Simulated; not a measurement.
**BCl2H (BHCl₂): a few dozen steps of dynamics**

Aim: follow BCl2H (BHCl₂) for 20 steps with a Nosé-Hoover thermostat (300 K) and see how far bonds stretch and how energy moves between motion and potential.

Method: PBE/6-31G* with D3(BJ) dispersion; program: unnamed code, Gaussian basis.

### Step 1. Structure used throughout

The geometry comes from an earlier relaxation with r2SCAN-D4/def2-TZVP; it is a stationary point.

4 atoms, charge 0, spin multiplicity 1.

Atoms are counted from 1 here; the program's logs count them from 0.

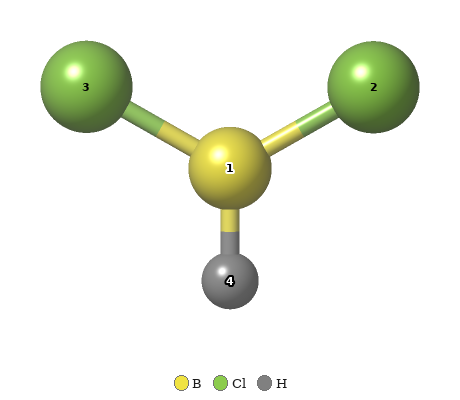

The structure; boron yellow, chlorine green, hydrogen grey; atoms are numbered from 1 in the order of the file.

### Step 2. Dynamics

in.yaml reads:

```yaml
crystal:
  periodic: [false, false, false]
  atoms:
    - {symbol: B, position_ang: [-0.068833, -0.114348, 0.000555]}
    - {symbol: Cl, position_ang: [1.669208, -0.156927, 0.012695]}
    - {symbol: Cl, position_ang: [-0.920002, 1.401546, -0.018119]}
    - {symbol: H, position_ang: [-0.680373, -1.130271, 0.004869]}
basis:
  gaussian: {orbitals: "6-31G*"}
hamiltonian: {xc: {name: PBE}, dispersion: d3bj}
md: {timestep: 1 fs, n_steps: 20, ensemble: nvt_nose_hoover, temperature: 300, initial_velocities: maxwell_boltzmann, seed: 50}
scf: {omitted_lower_state_checks: [starts]}
```

Started as:

```bash
$ dft run in.yaml --threads 2 --pin off --events-out ev --progress --plain --max-ram 4352MiB
```

The log of the run (excerpt; [...] marks lines left out):

```text
Functional definition: PBE
  name "PBE"
  cite "Perdew, Burke & Ernzerhof, Phys. Rev. Lett. 77, 3865 (1996) doi:10.1103/PhysRevLett.77.3865"
  parent pbe
[...]
639 factors; their error is unknown
[...]
mean field -25727.44241205 eV, -945.4660699561 hartree, gradient 6.8e-6 eV, S^2 0.000000; 0 other end points of the search recorded, 0 dependent functions left out
[...]
reference -25727.44243371 eV, -945.4660707519 hartree; 20, 20 occupied and 35, 35 virtual orbitals, 639 factors
md step     0: t =     0.00 fs  T =   300.0 K  F+E_penalty+E_count = -25727.52089728 eV  E_kin = 0.077556 eV  conserved = -25727.44334128 eV  (23 SCF iters)
[...]
md step     5: t =     5.00 fs  T =   124.8 K  F+E_penalty+E_count = -25727.47496975 eV  E_kin = 0.032256 eV  conserved = -25727.44272639 eV  (28 SCF iters, 3 dispersion substeps)
[...]
md step    10: t =    10.00 fs  T =    59.2 K  F+E_penalty+E_count = -25727.45777868 eV  E_kin = 0.015305 eV  conserved = -25727.44253929 eV  (28 SCF iters, 3 dispersion substeps)
[...]
md step    15: t =    15.00 fs  T =   243.3 K  F+E_penalty+E_count = -25727.50574653 eV  E_kin = 0.062890 eV  conserved = -25727.44319457 eV  (28 SCF iters, 3 dispersion substeps)
[...]
md step    19: t =    19.00 fs  T =   250.4 K  F+E_penalty+E_count = -25727.50724353 eV  E_kin = 0.064725 eV  conserved = -25727.44324774 eV  (27 SCF iters, 3 dispersion substeps)
[...]
md step    20: t =    20.00 fs  T =   234.1 K  F+E_penalty+E_count = -25727.50302825 eV  E_kin = 0.060509 eV  conserved = -25727.44334901 eV  (11 SCF iters, 3 dispersion substeps)
Total energy: -25727.50305004 eV, -945.4682983609 hartree
Atom 0 at    -0.067264    -0.123721    -0.003568 Å, force    -0.218713     0.409626     0.090514 eV/Å
Atom 1 at     1.693054    -0.168367     0.013194 Å, force    -0.407485    -0.083767    -0.028293 eV/Å
Atom 2 at    -0.941878     1.414934    -0.017864 Å, force     0.281066    -0.193419    -0.025465 eV/Å
Atom 3 at    -0.766499    -1.098242     0.022555 Å, force     0.345132    -0.132440    -0.036756 eV/Å
Dipole moment:    -0.033207    -0.102975    -0.001795 e Å
Checks for a lower state left out: starts
```

Run time: 9.5 s. Hardware: 2 threads of Arm Neoverse V2, shared host.

### Step 3. Frames and traces

One row in 1; energies are counted from the first frame:

```csv
time (fs),T (K),potential (meV),conserved (meV),B1–H4 (Å)
0.0,300,0.0,0.00,1.186
1.0,296,1.0,-0.09,1.197
2.0,265,9.1,0.06,1.208
3.0,216,22.0,0.34,1.218
4.0,165,35.4,0.56,1.222
5.0,125,45.9,0.61,1.221
6.0,98,52.6,0.51,1.214
7.0,81,57.1,0.39,1.203
8.0,66,61.0,0.40,1.191
9.0,55,64.0,0.60,1.180
10.0,59,63.1,0.80,1.173
11.0,89,55.4,0.73,1.173
12.0,139,42.1,0.39,1.180
13.0,192,28.2,0.06,1.191
14.0,228,18.9,-0.01,1.204
15.0,243,15.1,0.15,1.216
16.0,246,14.7,0.35,1.224
17.0,247,14.6,0.41,1.227
18.0,251,13.6,0.30,1.222
19.0,250,13.7,0.09,1.213
20.0,234,17.9,-0.01,1.200
```

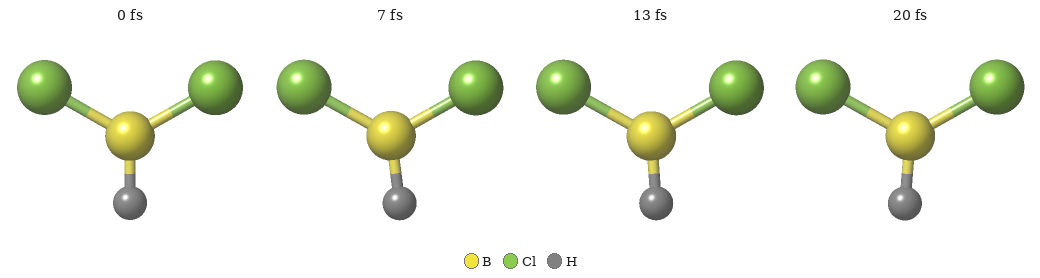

Four frames; sticks are those of the first frame.

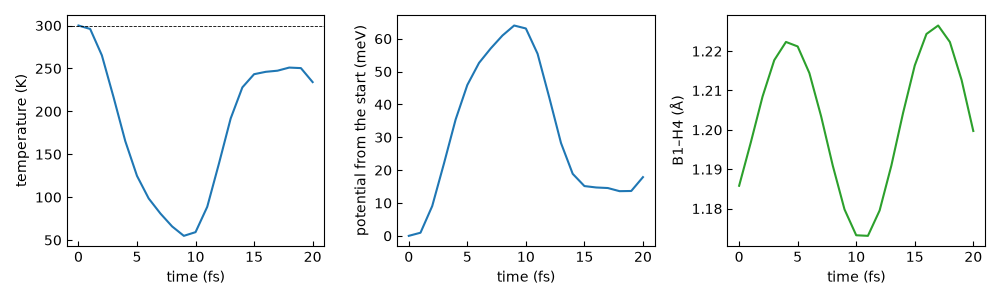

Temperature (the set value dashed), potential energy and the bond that swings most.

Positions (Å) and forces (eV/Å) at 20.0 fs:

```xyz
4

B    -0.067   -0.124   -0.004   -0.219    0.410    0.091
Cl    1.693   -0.168    0.013   -0.407   -0.084   -0.028
Cl   -0.942    1.415   -0.018    0.281   -0.193   -0.025
H    -0.766   -1.098    0.023    0.345   -0.132   -0.037
```

### Step 4. Summary of results

| quantity | value |
| --- | --- |
| length | 20 steps of 1.0 fs |
| temperature, first and last frame | 300, 234 K |
| temperature, second half | mean 198 K, from 59 to 251 K |
| swing of the potential | 64 meV |
| largest change of the conserved energy | 0.80 meV |
| range of B1–H4 | 1.173 to 1.227 Å |

**Reading.** The temperature starts at 300 K and ranges from 55 to 300 K; in so small a system it swings widely. The conserved energy moves by 0.80 meV, 1.3 % of the potential's swing, so the step is short enough for this stretch. B1–H4 swings most, by 0.05 Å; no bond breaks. A run of 20 fs gives no averages.
